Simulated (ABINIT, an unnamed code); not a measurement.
**Converging GW for Rb3Sb (Fm-3m) in ABINIT**

Wanted: a converged G0W0 gap of Rb3Sb (Fm-3m), or an estimate of the limit.

Calculated with ABINIT 10.8.3; LDA and many-body steps on it, plane waves.

## 1. The structure

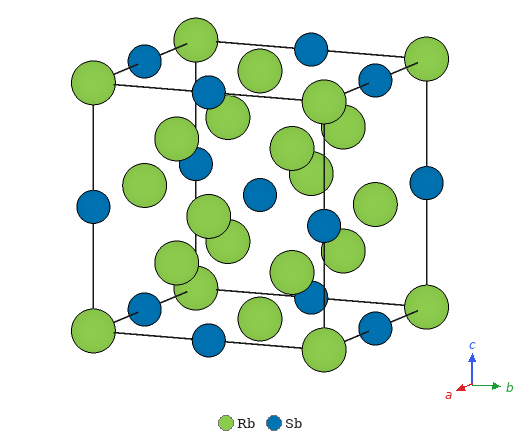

Start, viewed slightly off an axis; rubidium green, antimony blue. This picture shows the conventional cell, with its axes. Some periodic images of atoms are drawn too.

As a file:

```cif
data_structure
_symmetry_space_group_name_H-M 'Fm-3m'
_symmetry_Int_Tables_number 225
_cell_length_a 8.8632
_cell_length_b 8.8632
_cell_length_c 8.8632
_cell_angle_alpha 90.000
_cell_angle_beta 90.000
_cell_angle_gamma 90.000
_cell_volume 696.25
loop_
_atom_site_label
_atom_site_type_symbol
_atom_site_symmetry_multiplicity
_atom_site_Wyckoff_symbol
_atom_site_fract_x
_atom_site_fract_y
_atom_site_fract_z
_atom_site_occupancy
Rb1 Rb 4 a 0.00000 0.00000 0.00000 1
Rb2 Rb 8 c 0.25000 0.25000 0.75000 1
Sb1 Sb 4 b 0.50000 0.00000 0.00000 1
```

The cell and positions are those that the Materials Project relaxed with its own functionals (PBE, PBE+U or r2SCAN), kept fixed. Spin-orbit coupling is left out unless a step names it.

## 2. Empty states on the mesh, 2×2×2 mesh, 333 bands

This step: ABINIT 10.8.3; DFT, LDA, plane waves, norm-conserving pseudopotentials.

The sums over transitions need many empty states on a uniform mesh; this step solves for them.

Input file run.abi:

```
acell 3*1.0 Angstrom
rprim 
  0.000000000000 4.431586290100 4.431586290100
  4.431586290100 0.000000000000 4.431586290100
  4.431586290100 4.431586290100 0.000000000000
ntypat 2
znucl 37 51
natom 4
typat 1 1 1 2
xred 
  0.000000000000 0.000000000000 0.000000000000
  0.750000000000 0.750000000000 0.750000000000
  0.250000000000 0.250000000000 0.250000000000
  0.500000000000 0.500000000000 0.500000000000
pp_dirpath "pseudos"
pseudos "Rb.upf, Sb.upf"
ecut 36
ngkpt 2 2 2
nshiftk 1
shiftk 0 0 0
kptopt 1
chksymbreak 0
iscf -2
irdden 1
istwfk *1
nband 333
nbdbuf 30
tolwfr 1e-09
nstep 60
prtvol 0
indata_prefix "in"
outdata_prefix "out"
tmpdata_prefix "tmp"
```

Command:

```sh
OMP_NUM_THREADS=1 mpirun -n 4 abinit run.abi > log
```

Numbers of over 12 decimals in the logs are rounded to 6 here.

Log:

```text
.Version 10.8.3 of ABINIT. v10.8.2 released Aug 2026.

 Symmetries : space group Fm -3 m (#225); Bravais cF (face-center cubic)
[... echo of the input left out ...]
== DATASET  1 ==================================================================
-   mpi_nproc: 4, omp_nthreads: 1 (-1 if OMP is not activated)
-    --> not optimal distribution: autoparal keyword recommended in input file <--

--- !DatasetInfo
iteration_state: {dtset: 1, }
dimensions: {natom: 4, nkpt: 3, mband: 333, nsppol: 1, nspinor: 1, nspden: 1, mpw: 12150, }
cutoff_energies: {ecut:  36.0, pawecutdg:  -1.0, }
[...]
2.81208    2.81208    2.81208    2.81213    2.81213    2.81213    2.81492    2.81762
   2.81762    2.81762    2.81992    2.81992    2.81992    2.84023    2.87428    2.87429
   2.87440    2.88439    2.88537    2.91652    2.91757
 prteigrs : prtvol=0 or 1, do not print more k-points.

== END DATASET(S) ==============================================================
================================================================================

 -outvars: echo values of variables after computation  --------
            nband         333
             nkpt           3
          spgroup         225
 [... the other variables as echoed above ...]

 Calculation completed.
```

Run time: 5.5 min. Hardware: 4 MPI ranks of Arm Neoverse V1, shared host; peak memory 0.64 GiB; 22 min of CPU time.

This step gave:

```
gap                                                           : 0.2740 eV
k of the valence top                                          : 0.5, 0.5, 0
k of the conduction bottom                                    : 0, 0, 0
least direct gap                                              : 0.4400 eV
k points computed                                             : 3
lowest point of the top converged band, above the valence top : 72.6555 eV
```

On this mesh the gap is 0.274 eV.

The density comes from a self-consistent run that is not shown.

## 3. Screening, 2×2×2 mesh, 56 bands, screening to 62.6 eV

The RPA dielectric matrix is built and inverted for each q.

This step: RPA screening on LDA, plane waves, norm-conserving pseudopotentials.

run.abi, as its differences from that of step 2:

```diff
@@ -22,10 +22,11 @@
 chksymbreak 0
-iscf -2
-irdden 1
 istwfk *1
-nband 333
-nbdbuf 30
-tolwfr 1e-09
-nstep 60
-prtvol 0
+occopt 1
+irdwfk 1
+optdriver 3
+nband 56
+ecuteps 2.3
+inclvkb 2
+awtr 1
+symchi 1
 indata_prefix "in"
```

Log:

```text
.Version 10.8.3 of ABINIT. v10.8.2 released Aug 2026.

 Symmetries : space group Fm -3 m (#225); Bravais cF (face-center cubic)
[... echo of the input left out ...]
== DATASET  1 ==================================================================
-   mpi_nproc: 4, omp_nthreads: 1 (-1 if OMP is not activated)

--- !DatasetInfo
iteration_state: {dtset: 1, }
dimensions: {natom: 4, nkpt: 3, mband: 56, nsppol: 1, nspinor: 1, nspden: 1, mpw: 12150, }
cutoff_energies: {ecut:  36.0, pawecutdg:  -1.0, }
electrons: {nelect:   4.20000000E+01, charge:   0.00000000E+00, occopt:   1.00000000E+00, tsmear:   1.00000000E-02, }

 SCREENING: Calculation of the susceptibility and dielectric matrices

 Based on a program developped by R.W. Godby, V. Olevano, G. Onida, and L. Reining.
 Incorporated in ABINIT by V. Olevano, G.-M. Rignanese, and M. Torrent.
.Using double precision arithmetic ; gwpc =  8

[... cell and pseudopotentials left out ...]
--------------------------------------------------------------------------------

 ==== K-mesh for the wavefunctions ====
 Number of points in the irreducible wedge :     3
[... list of points left out ...]
 Together with 48 symmetry operations and time-reversal symmetry
 yields     8 points in the full Brillouin Zone.

 ==== Q-mesh for the screening function ====
 Number of points in the irreducible wedge :     3
[... list of points left out ...]
 Together with 48 symmetry operations and time-reversal symmetry
 yields     8 points in the full Brillouin Zone.

 setmesh: FFT mesh size selected  =    40x   40x   40
          total number of points  =        64000

 vcoul_init : cutoff-mode = AUXILIARY_FUNCTION
 q-points for optical limit:   1
     1)      0.000010    0.000020    0.000030

- screening: taking advantage of time-reversal symmetry
- Maximum band index for partially occupied states nbvw = 21
- Remaining bands to be divided among processors   nbcw = 35
- Number of bands treated by each node ~8

 Number of electrons calculated from density =   42.0000; Expected =   42.0000
 average of density, n =  0.035756
 r_s =    1.8830
 omega_plasma =   18.2401 [eV]

 calculating chi0 at frequencies [eV] :
  1    0.000000E+00    0.000000E+00
  2    0.000000E+00    1.824014E+01

--------------------------------------------------------------------------------
  q-point number  1        q = ( 0.000000, 0.000000, 0.000000) [r.l.u.]
--------------------------------------------------------------------------------
[... chi0 elements left out ...]
 For q-point:  0.000010 0.000020 0.000030
  dielectric constant = 133.8137
  dielectric constant without local fields = 160.6191

  Average fulfillment of the sum rule on Im[epsilon] for q-point    1 :     38.88  [%]
[... wings left out ...]
  q-point number  2        q = ( 0.500000, 0.000000, 0.000000) [r.l.u.]
--------------------------------------------------------------------------------
[... chi0 elements left out ...]
  Average fulfillment of the sum rule on Im[epsilon] for q-point    2 :     49.44  [%]

 [... 1 further q-points ...]
```

The job ended after 9.5 s (4 MPI ranks; peak memory 0.99 GiB).

Numbers from this step:

```
ε∞ with local fields, on this mesh, along the program's q direction : 133.8
the same without local fields                                       : 160.6
plasma frequency                                                    : 18.24 eV
plane waves in the screening matrix                                 : 181
```

Local fields lower ε∞ by 17 %. The value itself is an artefact of the mesh, where one narrow direct gap carries too much weight.

## 4. 56 bands, 62.6 eV

The self-energy is evaluated for the states that the input lists, and the levels follow from it, in one-shot runs by the linearised quasiparticle equation.

This step: G0W0 on LDA, plane waves, norm-conserving pseudopotentials.

run.abi, as its differences from that of step 3:

```diff
@@ -25,8 +25,17 @@
 irdwfk 1
-optdriver 3
+optdriver 4
 nband 56
+gwcalctyp 0
+ecutsigx 36
+symsigma 1
+nkptgw 2
+kptgw 
+  0.5000000000 0.5000000000 0.0000000000
+  0.0000000000 0.0000000000 0.0000000000
+bdgw 
+  20 23
+  19 24
 ecuteps 2.3
-inclvkb 2
-awtr 1
-symchi 1
+irdscr 1
+ppmodel 1
 indata_prefix "in"
```

Log:

```text
.Version 10.8.3 of ABINIT. v10.8.2 released Aug 2026.

 Symmetries : space group Fm -3 m (#225); Bravais cF (face-center cubic)
[... echo of the input left out ...]
== DATASET  1 ==================================================================
-   mpi_nproc: 4, omp_nthreads: 1 (-1 if OMP is not activated)

--- !DatasetInfo
iteration_state: {dtset: 1, }
dimensions: {natom: 4, nkpt: 3, mband: 56, nsppol: 1, nspinor: 1, nspden: 1, mpw: 12150, }
cutoff_energies: {ecut:  36.0, pawecutdg:  -1.0, }
electrons: {nelect:   4.20000000E+01, charge:   0.00000000E+00, occopt:   1.00000000E+00, tsmear:   1.00000000E-02, }

 SIGMA: Calculation of the GW corrections

 Based on a program developped by R.W. Godby, V. Olevano, G. Onida, and L. Reining.
 Incorporated in ABINIT by V. Olevano, G.-M. Rignanese, and M. Torrent.
.Using double precision arithmetic ; gwpc =  8

[... cell and pseudopotentials left out ...]
--------------------------------------------------------------------------------

 ==== K-mesh for the wavefunctions ====
 Number of points in the irreducible wedge :     3
[... list of points left out ...]
 Together with 48 symmetry operations and time-reversal symmetry
 yields     8 points in the full Brillouin Zone.

 ==== Q-mesh for screening function ====
 Number of points in the irreducible wedge :     3
[... list of points left out ...]
 Together with 48 symmetry operations and time-reversal symmetry
 yields     8 points in the full Brillouin Zone.

 vcoul_init : cutoff-mode = AUXILIARY_FUNCTION
 q-points for optical limit:   1
     1)      0.000010    0.000020    0.000030
 setmesh: FFT mesh size selected  =    64x   64x   64
          total number of points  =       262144

 Number of electrons calculated from density =   42.0000; Expected =   42.0000
 average of density, n =  0.035756
 r_s =    1.8830
 omega_plasma =   18.2401 [eV]

 === KS Band Gaps ===
  >>>> For spin  1
   Minimum direct gap =   0.4399 [eV], located at k-point      :   0.0000  0.0000  0.0000
   Fundamental gap    =   0.2740 [eV], Top of valence bands at :   0.5000  0.5000  0.0000
                                       Bottom of conduction at :   0.0000  0.0000  0.0000
 SIGMA fundamental parameters:
 PLASMON POLE MODEL  1
 number of plane-waves for SigmaX                12039
 number of plane-waves for SigmaC and W            181
 number of plane-waves for wavefunctions         12039
 number of bands                                    56
 number of independent spin polarizations            1
 number of spinorial components                      1
 number of k-points in IBZ                           3
 number of q-points in IBZ                           3
 number of symmetry operations                      48
 number of k-points in BZ                            8
 number of q-points in BZ                            8
 number of frequencies for dSigma/dE                 9
 frequency step for dSigma/dE [eV]                0.25
 number of omega for Sigma on real axis              0
 max omega for Sigma on real axis  [eV]           0.00
 zcut for avoiding poles [eV]                     0.10

 EPSILON^-1 parameters (SCR file):
 dimension of the eps^-1 matrix on file            181
 dimension of the eps^-1 matrix used               181
 number of plane-waves for wavefunctions         12039
 number of bands                                    56
 number of q-points in IBZ                           3
 number of frequencies                               2
 number of real frequencies                          1
 number of imag frequencies                          1

 matrix elements of self-energy operator (all in [eV])

 Perturbative Calculation

--- !SelfEnergy_ee
iteration_state: {dtset: 1, }
kpoint     : [   0.500,    0.500,    0.000, ]
spin       : 1
KS_gap     :    1.339
QP_gap     :    2.127
Delta_QP_KS:    0.788
data: !SigmaeeData |
     Band     E0 <VxcDFT>   SigX SigC(E0)      Z dSigC/dE  Sig(E)    E-E0       E
       20   1.901  -9.889 -11.742   2.052   0.774  -0.291  -9.735   0.154   2.055
       21   1.901  -9.889 -11.742   2.052   0.774  -0.291  -9.735   0.154   2.055
       22   3.240  -7.488  -3.401  -2.907   0.799  -0.252  -6.546   0.942   4.182
       23   3.499  -7.407  -3.172  -2.959   0.799  -0.252  -6.388   1.019   4.518

--- !SelfEnergy_ee
iteration_state: {dtset: 1, }
kpoint     : [   0.000,    0.000,    0.000, ]
spin       : 1
KS_gap     :    0.440
QP_gap     :    1.190
Delta_QP_KS:    0.750
data: !SigmaeeData |
     Band     E0 <VxcDFT>   SigX SigC(E0)      Z dSigC/dE  Sig(E)    E-E0       E
       19   1.736  -9.612 -11.380   1.997   0.775  -0.290  -9.434   0.178   1.913
       20   1.736  -9.612 -11.380   1.997   0.775  -0.290  -9.434   0.178   1.913
       21   1.736  -9.612 -11.380   1.997   0.775  -0.290  -9.434   0.178   1.913
       22   2.175  -7.917  -3.987  -2.767   0.797  -0.254  -6.989   0.928   3.103
       23   4.071  -7.505  -3.289  -2.863   0.800  -0.250  -6.422   1.083   5.154
       24   4.071  -7.505  -3.289  -2.863   0.800  -0.250  -6.422   1.083   5.154

== END DATASET(S) ==============================================================
================================================================================

 -outvars: echo values of variables after computation  --------
           etotal      0.0000000000E+00
            nband          56
             nkpt           3
          spgroup         225
 [... the other variables as echoed above ...]

 Calculation completed.
```

Run time: 5.7 s. Hardware: 4 MPI ranks; peak memory 0.58 GiB; 22 s of CPU time.

Numbers from this step:

| Item | Value |
| --- | --- |
| G0W0 gap on the points computed | 1.048 eV |
| starting gap on the mesh | 0.2740 eV |
| k of the valence top | 0.5, 0.5, 0 |
| k of the conduction bottom | 0, 0, 0 |
| Z at the valence top | 0.774 |
| Z at the conduction bottom | 0.797 |
| least direct G0W0 gap on the computed points | 1.190 eV |

The gap on the mesh goes from 0.27 eV to 1.05 eV, a correction of +0.77 eV.

## 5. Screening, 2×2×2 mesh, 136 bands, screening to 114.3 eV

This step: RPA screening on LDA, plane waves, norm-conserving pseudopotentials.

run.abi, as its differences from that of step 4:

```diff
@@ -25,17 +25,8 @@
 irdwfk 1
-optdriver 4
-nband 56
-gwcalctyp 0
-ecutsigx 36
-symsigma 1
-nkptgw 2
-kptgw 
-  0.5000000000 0.5000000000 0.0000000000
-  0.0000000000 0.0000000000 0.0000000000
-bdgw 
-  20 23
-  19 24
-ecuteps 2.3
-irdscr 1
-ppmodel 1
+optdriver 3
+nband 136
+ecuteps 4.2
+inclvkb 2
+awtr 1
+symchi 1
 indata_prefix "in"
```

Log:

```text
.Version 10.8.3 of ABINIT. v10.8.2 released Aug 2026.

 Symmetries : space group Fm -3 m (#225); Bravais cF (face-center cubic)
[... echo of the input left out ...]
== DATASET  1 ==================================================================
-   mpi_nproc: 4, omp_nthreads: 1 (-1 if OMP is not activated)

--- !DatasetInfo
iteration_state: {dtset: 1, }
dimensions: {natom: 4, nkpt: 3, mband: 136, nsppol: 1, nspinor: 1, nspden: 1, mpw: 12150, }
cutoff_energies: {ecut:  36.0, pawecutdg:  -1.0, }
electrons: {nelect:   4.20000000E+01, charge:   0.00000000E+00, occopt:   1.00000000E+00, tsmear:   1.00000000E-02, }

 SCREENING: Calculation of the susceptibility and dielectric matrices

 Based on a program developped by R.W. Godby, V. Olevano, G. Onida, and L. Reining.
 Incorporated in ABINIT by V. Olevano, G.-M. Rignanese, and M. Torrent.
.Using double precision arithmetic ; gwpc =  8

[... cell and pseudopotentials left out ...]
--------------------------------------------------------------------------------

 ==== K-mesh for the wavefunctions ====
 Number of points in the irreducible wedge :     3
[... list of points left out ...]
 Together with 48 symmetry operations and time-reversal symmetry
 yields     8 points in the full Brillouin Zone.

 ==== Q-mesh for the screening function ====
 Number of points in the irreducible wedge :     3
[... list of points left out ...]
 Together with 48 symmetry operations and time-reversal symmetry
 yields     8 points in the full Brillouin Zone.

 setmesh: FFT mesh size selected  =    45x   45x   45
          total number of points  =        91125

 vcoul_init : cutoff-mode = AUXILIARY_FUNCTION
 q-points for optical limit:   1
     1)      0.000010    0.000020    0.000030

- screening: taking advantage of time-reversal symmetry
- Maximum band index for partially occupied states nbvw = 21
- Remaining bands to be divided among processors   nbcw = 115
- Number of bands treated by each node ~28

 Number of electrons calculated from density =   42.0000; Expected =   42.0000
 average of density, n =  0.035756
 r_s =    1.8830
 omega_plasma =   18.2401 [eV]

 calculating chi0 at frequencies [eV] :
  1    0.000000E+00    0.000000E+00
  2    0.000000E+00    1.824014E+01

--------------------------------------------------------------------------------
  q-point number  1        q = ( 0.000000, 0.000000, 0.000000) [r.l.u.]
--------------------------------------------------------------------------------
[... chi0 elements left out ...]
 For q-point:  0.000010 0.000020 0.000030
  dielectric constant = 135.5645
  dielectric constant without local fields = 160.6584

  Average fulfillment of the sum rule on Im[epsilon] for q-point    1 :     66.73  [%]
[... wings left out ...]
  q-point number  2        q = ( 0.500000, 0.000000, 0.000000) [r.l.u.]
--------------------------------------------------------------------------------
[... chi0 elements left out ...]
  Average fulfillment of the sum rule on Im[epsilon] for q-point    2 :     73.04  [%]

 [... 1 further q-points ...]
```

Wall time 31 s (4 MPI ranks); peak memory 1.6 GiB; 2 min of CPU time.

This step gave:

```
ε∞ with local fields, on this mesh, along the program's q direction : 135.6
the same without local fields                                       : 160.7
plasma frequency                                                    : 18.24 eV
plane waves in the screening matrix                                 : 531
```

[end of part 1 of 2]

[Paths, hosts, dates, memory and timing lines, banners, echoed tables and standing remarks are left out of the program output.]

[Logs are printed without paths, hosts, clocks, repeated set-up lines and the standing remarks that a program may print on its own settings, such as how far it seeks lower states.]

[Runs of the session that timed out or met a known fault of the program may be left out.]

[Hosts, paths, dates, database ids (printed as entryN), source tags and the programs' standing remarks are cut or masked in the printed files.]

[G0W0 gaps are taken among the corrected bands and points alone; a level outside them can change the order at an edge.]

[Where the unnamed code stands beside ABINIT at settings called matched, ABINIT's density can come from a denser mesh and the files from another edition; pairs whose starting gaps differed by over 0.03 eV were left out, so agreement reads better than it is.]
